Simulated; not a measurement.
In2SbAs: single-point calculation (part 1 of 2)

In2SbAs (R3m, 64 atoms in the cell), computed with DFT PBE, scalar-relativistic, plane waves, PAW, no spin polarisation.

The structure derives from a Materials Project entry.

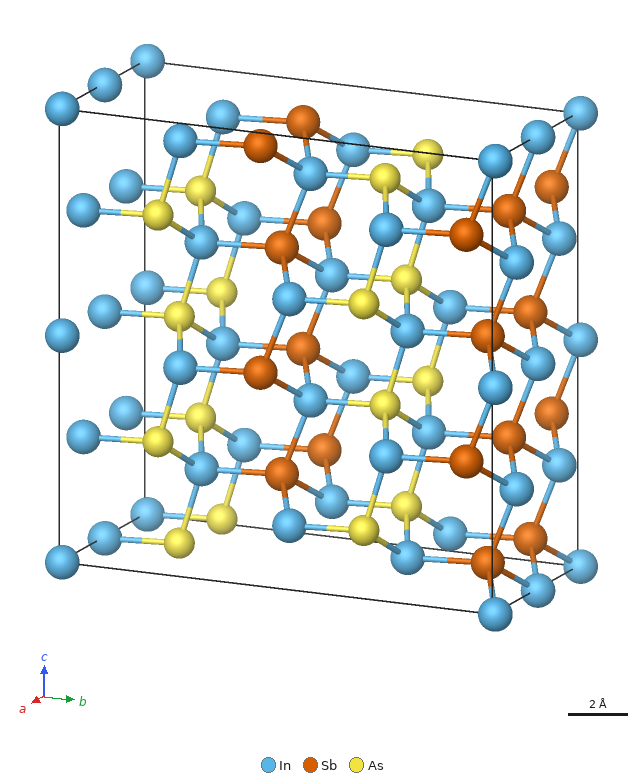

*The input geometry (ball-and-stick view of the cell of the calculation, seen slightly off an axis). An atom can appear more than once, as a periodic image.*

Near neighbours in the periodic cell (some may lie outside the picture): In has 1 As at 2.67 Å and 3 Sb at 2.82 Å; In has 3 As at 2.74 Å and 1 Sb at 2.88 Å; Sb has 4 In at 2.82 to 2.88 Å; As has 4 In at 2.67 to 2.74 Å.

**Input file**
```yaml
crystal:
  lattice:
    - [4.539666, 7.862931, 0.0]
    - [0.0, -2.620977, -14.802741]
    - [-13.618998, 7.862932, 0.0]
  atoms:
    - { symbol: In, position: [0.626842, 0.507368, 0.875614] }
    - { symbol: In, position: [0.126842, 0.507367, 0.875614] }
    - { symbol: In, position: [0.376842, 0.507367, 0.625614] }
    - { symbol: In, position: [0.251842, 0.007368, 0.750614] }
    - { symbol: In, position: [0.876842, 0.507367, 0.625614] }
    - { symbol: In, position: [0.751842, 0.007368, 0.750614] }
    - { symbol: In, position: [0.126842, 0.507367, 0.375614] }
    - { symbol: In, position: [0.001842, 0.007368, 0.500614] }
    - { symbol: In, position: [0.626842, 0.507367, 0.375614] }
    - { symbol: In, position: [0.501842, 0.007368, 0.500614] }
    - { symbol: In, position: [0.876842, 0.507367, 0.125614] }
    - { symbol: In, position: [0.751842, 0.007368, 0.250614] }
    - { symbol: In, position: [0.376842, 0.507367, 0.125614] }
    - { symbol: In, position: [0.251842, 0.007368, 0.250614] }
    - { symbol: In, position: [0.501842, 0.007368, 0.000614] }
    - { symbol: In, position: [0.001842, 0.007368, 0.000614] }
    - { symbol: In, position: [0.810675, 0.242701, 0.936892] }
    - { symbol: In, position: [0.310675, 0.242701, 0.936892] }
    - { symbol: In, position: [0.560675, 0.242701, 0.686892] }
    - { symbol: In, position: [0.435675, 0.7427, 0.811892] }
    - { symbol: In, position: [0.060675, 0.242701, 0.686892] }
    - { symbol: In, position: [0.935675, 0.7427, 0.811892] }
    - { symbol: In, position: [0.310675, 0.242701, 0.436892] }
    - { symbol: In, position: [0.185675, 0.7427, 0.561892] }
    - { symbol: In, position: [0.810675, 0.242701, 0.436892] }
    - { symbol: In, position: [0.685675, 0.7427, 0.561892] }
    - { symbol: In, position: [0.060675, 0.242701, 0.186892] }
    - { symbol: In, position: [0.935675, 0.7427, 0.311892] }
    - { symbol: In, position: [0.560675, 0.242701, 0.186892] }
    - { symbol: In, position: [0.435675, 0.7427, 0.311892] }
    - { symbol: In, position: [0.685675, 0.7427, 0.061892] }
    - { symbol: In, position: [0.185675, 0.7427, 0.061892] }
    - { symbol: Sb, position: [0.859259, 0.437036, 0.953086] }
    - { symbol: Sb, position: [0.359259, 0.437035, 0.953086] }
    - { symbol: Sb, position: [0.609259, 0.437035, 0.703086] }
    - { symbol: Sb, position: [0.484259, 0.937036, 0.828086] }
    - { symbol: Sb, position: [0.109259, 0.437035, 0.703086] }
    - { symbol: Sb, position: [0.984259, 0.937036, 0.828086] }
    - { symbol: Sb, position: [0.359259, 0.437035, 0.453086] }
    - { symbol: Sb, position: [0.234259, 0.937036, 0.578086] }
    - { symbol: Sb, position: [0.859259, 0.437035, 0.453086] }
    - { symbol: Sb, position: [0.734259, 0.937036, 0.578086] }
    - { symbol: Sb, position: [0.109259, 0.437035, 0.203086] }
    - { symbol: Sb, position: [0.984259, 0.937036, 0.328086] }
    - { symbol: Sb, position: [0.609259, 0.437035, 0.203086] }
    - { symbol: Sb, position: [0.484259, 0.937035, 0.328086] }
    - { symbol: Sb, position: [0.734259, 0.937036, 0.078086] }
    - { symbol: Sb, position: [0.234259, 0.937036, 0.078086] }
    - { symbol: As, position: [0.671974, 0.687896, 0.890658] }
    - { symbol: As, position: [0.171974, 0.687896, 0.890658] }
    - { symbol: As, position: [0.421974, 0.687896, 0.640658] }
    - { symbol: As, position: [0.296974, 0.187896, 0.765658] }
    - { symbol: As, position: [0.921974, 0.687897, 0.640658] }
    - { symbol: As, position: [0.796974, 0.187896, 0.765658] }
    - { symbol: As, position: [0.171974, 0.687896, 0.390658] }
    - { symbol: As, position: [0.046974, 0.187896, 0.515658] }
    - { symbol: As, position: [0.671974, 0.687896, 0.390658] }
    - { symbol: As, position: [0.546974, 0.187896, 0.515658] }
    - { symbol: As, position: [0.921974, 0.687896, 0.140658] }
    - { symbol: As, position: [0.796974, 0.187896, 0.265658] }
    - { symbol: As, position: [0.421974, 0.687896, 0.140658] }
    - { symbol: As, position: [0.296974, 0.187896, 0.265658] }
    - { symbol: As, position: [0.546974, 0.187896, 0.015658] }
    - { symbol: As, position: [0.046974, 0.187896, 0.015658] }
basis:
  ecutwfc: 420
  fft_grid_basis: typed
kpoints:
  mp_grid: { grid: [2, 1, 1] }
hamiltonian:
  xc: pbe
  pseudopotentials: { kind: paw }
scf:
  occupations: { method: gaussian, width: 0.05 }
output:
  forces: true
  stress: false
  eigenvalues: true
  bader: false
  write_density: true
  volumetric_format: npy
```

Launched with:
```bash
dft run input.yaml --threads 8 --pin off --max-ram 16384MiB --backend cpu --events-out ev --progress --plain --runs-dir out
```

**What the program printed**
```
Warning: the atoms were moved onto the symmetric positions of the space group found under crystal.symmetry.tolerance 1.0e-5 (fractional; no operation is sought that the atoms, as they stand in a round, miss by more than twice it, and no atom is moved by as much as it), and the run uses the moved positions. Before a round's move an operation carried an atom to 1.50e-5 Å from where it should land, the largest such distance. Atom 52 (counting from 0) moved farthest, by 1.41e-5 Å; the longest move in fractions of the cell, of whichever atom, is 0.09 of the tolerance, in 1 round. To run the atoms as typed, lower crystal.symmetry.tolerance until the operations that they miss are no longer found, or set crystal.symmetry.detect: false (a key that needs symmetry detection or time reversal refuses this as the deck is read). The positions used, in the order of the run's atom list: position: [0.626842, 0.5073675625, 0.875614]; position: [0.126842, 0.5073675625, 0.875614]; position: [0.376842, 0.5073675625, 0.625614]; position: [0.251842, 0.007367562499999958, 0.750614]; position: [0.876842, 0.5073675625, 0.625614]; position: [0.751842, 0.007367562499999958, 0.750614]; position: [0.126842, 0.5073675625, 0.375614]; position: [0.001842, 0.007367562499999958, 0.500614]; position: [0.626842, 0.5073675625, 0.375614]; position: [0.501842, 0.007367562499999958, 0.500614]; position: [0.876842, 0.5073675625, 0.125614]; position: [0.751842, 0.007367562499999958, 0.250614]; position: [0.376842, 0.5073675625, 0.125614]; position: [0.251842, 0.007367562499999958, 0.250614]; position: [0.501842, 0.007367562499999958, 0.000614]; position: [0.001842, 0.007367562499999958, 0.000614]; position: [0.810675, 0.24270050000000004, 0.936892]; position: [0.310675, 0.24270050000000004, 0.936892]; position: [0.560675, 0.24270050000000004, 0.686892]; position: [0.435675, 0.7427005, 0.811892]; position: [0.060675, 0.24270050000000004, 0.686892]; position: [0.935675, 0.7427005, 0.811892]; position: [0.310675, 0.24270050000000004, 0.436892]; position: [0.185675, 0.7427005, 0.561892]; position: [0.810675, 0.24270050000000004, 0.436892]; position: [0.685675, 0.7427005, 0.561892]; position: [0.060675, 0.24270050000000004, 0.186892]; position: [0.935675, 0.7427005, 0.311892]; position: [0.560675, 0.24270050000000004, 0.186892]; position: [0.435675, 0.7427005, 0.311892]; position: [0.685675, 0.7427005, 0.061892]; position: [0.185675, 0.7427005, 0.061892]; position: [0.859259, 0.43703549999999997, 0.953086]; position: [0.359259, 0.43703549999999997, 0.953086]; position: [0.609259, 0.43703549999999997, 0.703086]; position: [0.484259, 0.9370355, 0.828086]; position: [0.109259, 0.43703549999999997, 0.703086]; position: [0.984259, 0.9370355, 0.828086]; position: [0.359259, 0.43703549999999997, 0.453086]; position: [0.234259, 0.9370355, 0.578086]; position: [0.859259, 0.43703549999999997, 0.453086]; position: [0.734259, 0.9370355, 0.578086]; position: [0.109259, 0.43703549999999997, 0.203086]; position: [0.984259, 0.9370355, 0.328086]; position: [0.609259, 0.43703549999999997, 0.203086]; position: [0.484259, 0.9370355, 0.328086]; position: [0.734259, 0.9370355, 0.078086]; position: [0.234259, 0.9370355, 0.078086]; position: [0.671974, 0.6878960625, 0.890658]; position: [0.171974, 0.6878960625, 0.890658]; position: [0.421974, 0.6878960625, 0.640658]; position: [0.296974, 0.18789606249999993, 0.765658]; position: [0.921974, 0.6878960625, 0.640658]; position: [0.796974, 0.18789606249999993, 0.765658]; position: [0.171974, 0.6878960625, 0.390658]; position: [0.046974, 0.18789606249999993, 0.515658]; position: [0.671974, 0.6878960625, 0.390658]; position: [0.546974, 0.18789606249999993, 0.515658]; position: [0.921974, 0.6878960625, 0.140658]; position: [0.796974, 0.18789606249999993, 0.265658]; position: [0.421974, 0.6878960625, 0.140658]; position: [0.296974, 0.18789606249999993, 0.265658]; position: [0.546974, 0.18789606249999993, 0.015658]; position: [0.046974, 0.18789606249999993, 0.015658];
Engine: dft, aarch64-unknown-linux-gnu
Pseudopotentials: kind: paw
Pseudopotential: In, paw, valence charge 13, recommended cutoff 420 eV (normal), In.paw
Pseudopotential: Sb, paw, valence charge 15, recommended cutoff 420 eV (normal), Sb.paw
Pseudopotential: As, paw, valence charge 15, recommended cutoff 420 eV (normal), As.paw
Functional definition: PBE
  parameter kappa = 0.804
  parameter beta = 0.06672455060314922
  exchange = pbe_x(kappa = kappa, mu = beta*pi^2/3)
  correlation = pbe_c(beta = beta)
Crystal: 64 atoms, lattice volume = 2113.540 Å³
Basis set: ecut = 420 eV, 41379 PW (Γ), exchange–correlation on 128×216×216 points (8 copies of the dense FFT grid, shifted against one another)
Bands: 538, of which v1, the nominal top of the filled ones, is band 448 counted from 1 (447 counted from 0)
Symmetry: 16 space group operations
Space group: R3m (ITA 160), of the structure as read, at distance tolerance 1.3e-4 Å
k-points: 2
Non-local potential: In, projectors of the file, l = 0: 2, l = 1: 2, l = 2: 2, l = 3: 2
Non-local potential: Sb, projectors of the file, l = 0: 2, l = 1: 2, l = 2: 2, l = 3: 2
Non-local potential: As, projectors of the file, l = 0: 2, l = 1: 2, l = 2: 3, l = 3: 1
PAW form: soft (Blöchl's): semilocal exchange-correlation on the pseudo side does not see the compensation charge
PAW one-centre angular grid: In, 590 points (default); XC on 64 Gauss nodes
PAW one-centre angular grid: Sb, 590 points (default); XC on 64 Gauss nodes
PAW one-centre angular grid: As, 590 points (default); XC on 64 Gauss nodes
Initial density: superposition of atomic densities (neutral atoms: chi_scale 0, normalization atom), corrected by the library's trained network
Initial wavefunctions: pseudopotential atomic-orbital guess
Functional: x = pbe(κ = 0.804, μ = 0.2195149727645171), c = pbe(β = 0.06672455060314922)
SCF iter   1: F=—  HF=-360590.487893 eV  |F-HF|=—  |Δ(HF+E_count)|=         —  Δρ=1.98e-3  dr2=2.15e-1  ethr=1.77e-3  ⟨swp⟩=6.0  Hψ=4030  notcnv=0  defer=16
preconditioner: auto → LDOS  [metal: Δε(μ)=0.000 eV  Ē_g=13.248 eV  σ=0.050 eV  W_gap=0.00  n_scr=474 (ndim 8)  ℏωp=19.4 eV  f_vac=0.125  D(μ)=22.57/eV (n_scr^D=90)  β→1.0]
SCF iter   2: F=—  HF=-360590.435520 eV  |F-HF|=—  |Δ(HF+E_count)|=   5.24e-2  Δρ=1.49e-3  dr2=1.08e-1  ethr=2.40e-5  ⟨swp⟩=2.0  Hψ=1826  notcnv=0  defer=168
SCF iter   3: F=—  HF=-360590.406665 eV  |F-HF|=—  |Δ(HF+E_count)|=   2.89e-2  Δρ=4.27e-4  dr2=1.56e-2  ethr=1.20e-5  ⟨swp⟩=3.0  Hψ=2092  notcnv=0  defer=168
SCF iter   4: F=—  HF=-360590.403495 eV  |F-HF|=—  |Δ(HF+E_count)|=   3.17e-3  Δρ=1.32e-4  dr2=6.53e-4  ethr=1.74e-6  ⟨swp⟩=2.0  Hψ=1485  notcnv=0  defer=168
SCF iter   5: F=—  HF=-360590.403157 eV  |F-HF|=—  |Δ(HF+E_count)|=   3.38e-4  Δρ=3.66e-5  dr2=2.15e-5  ethr=7.29e-8  ⟨swp⟩=2.0  Hψ=1485  notcnv=0  defer=168
SCF iter   6: F=—  HF=-360590.404262 eV  |F-HF|=—  |Δ(HF+E_count)|=   1.11e-3  Δρ=1.17e-5  dr2=2.18e-6  ethr=2.39e-9  ⟨swp⟩=2.0  Hψ=1805  notcnv=0  defer=168
SCF iter   7: F=—  HF=-360590.404266 eV  |F-HF|=—  |Δ(HF+E_count)|=   3.60e-6  Δρ=3.31e-6  dr2=2.41e-7  ethr=2.43e-10  ⟨swp⟩=2.0  Hψ=1805  notcnv=0  defer=168
SCF iter   8: F=-360590.404266 eV  HF=-360590.404266 eV  |F-HF|=1.75e-9  |Δ(HF+E_count)|=   2.02e-7  Δρ=7.81e-7  dr2=1.10e-8  ethr=1.12e-11  ⟨swp⟩=11.5  Hψ=5500  notcnv=0
SCF 1 converged in 8 iterations: F = -360590.404266 eV  dr2 = 1.10e-8
  greatest PAW one-centre occupation: 0.999 electrons in one spin orbital (limit 2), on the As atom at site 63 (counted from 0), in its partial waves of l = 2
```

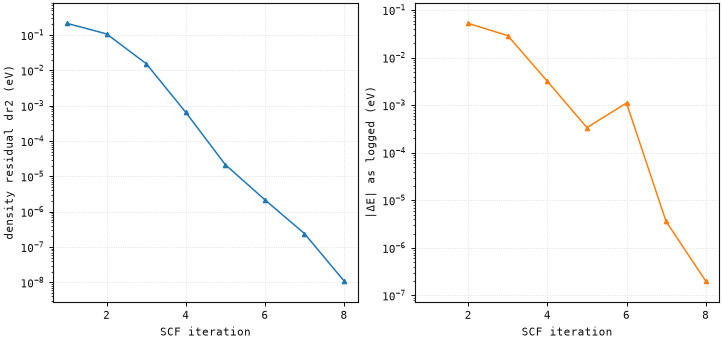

*Convergence of the self-consistent field: density residual dr2 and size of the energy change against the SCF iteration.*

The residual falls at every step.

```
SCF converged after 8 iterations
Free energy (F): -360590.404266 eV
Harris-Foulkes:  -360590.404266 eV  (|F-HF|=1.75e-9)
Internal energy: -360590.376065 eV  (E = F + TS)
E sigma→0 (E₀):  -360590.390166 eV
Entropy (-TS):   -0.028201 eV (-0.441 meV/atom)
Fermi energy:    6.857324 eV
--- Per-component energies (eV) ---
  E_band       = -9845.789601
  E_kinetic    = 12710.025049
  E_local      = -106993.939333  (includes V_loc(G=0)·N_el)
  E_nonlocal   = 6822.361173
  E_hartree    = 48758.806038
  E_xc         = -10349.918660
  E_vxc        = -5955.896733  (∫ρ·V_xc dr)
  E_paw        = -235546.938123  (= ΣΔE_a)
  E_vpaw       = -13945.978780  (= ΣTr[D̂ρ^β])
  E_aug_tail   = 0.000920  (compensation charges beyond the density's cutoff)
  E_ewald      = -75990.773128
  E_smearing   = -0.028201  (= −TS)
  E_closure    = 0.000000  (closes the sum)
  Σ components = -360590.404266   (vs F -360590.404266, Δ=0.00e0)
```

Run time: the run behind this (64 atoms in its input) took 36 s (wall time) on 8 threads of Arm Neoverse V1, with a peak memory of 9.7 GiB. The host was shared with other jobs. The program was a development build.
